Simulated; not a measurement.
# ScF₃: crystal structure

ScF₃ in the cubic space group Pm3̄m, with a = 4.020 Å. The picture shows the structure after relaxing cell and atoms with PBEsol.

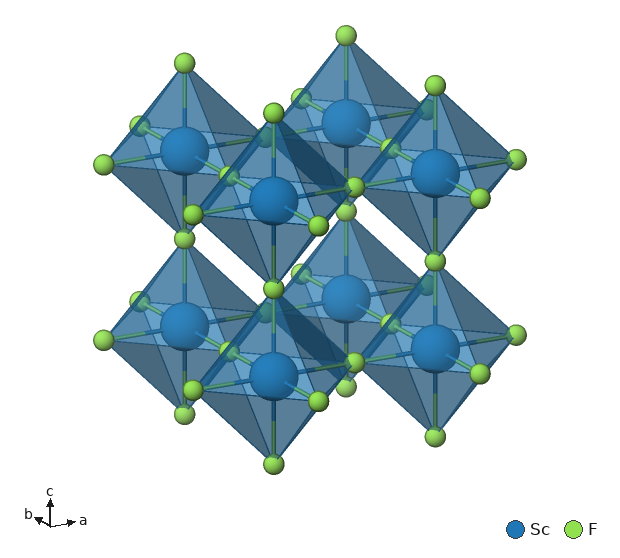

The Sc atoms sit inside the shaded polyhedra. Thin lines mark the conventional cell. Atoms beyond the cell are drawn where they complete the neighbours of those inside.

Each Sc has six F neighbours, 2.01 Å away, at the corners of a regular octahedron. The ScF₆ octahedra share corners with one another. Each F is bound to two Sc. The bonds link all atoms into one three-dimensional net.

With 1 formula unit in a cell of 65.0 Å³ the density is 2.61 g/cm³.

Run time: 17 s on 4 threads of Arm Neoverse V2, shared host (cell relaxation, PBEsol, ScF3, 8 atoms, k-mesh 6×6×6, cutoff 420 eV).
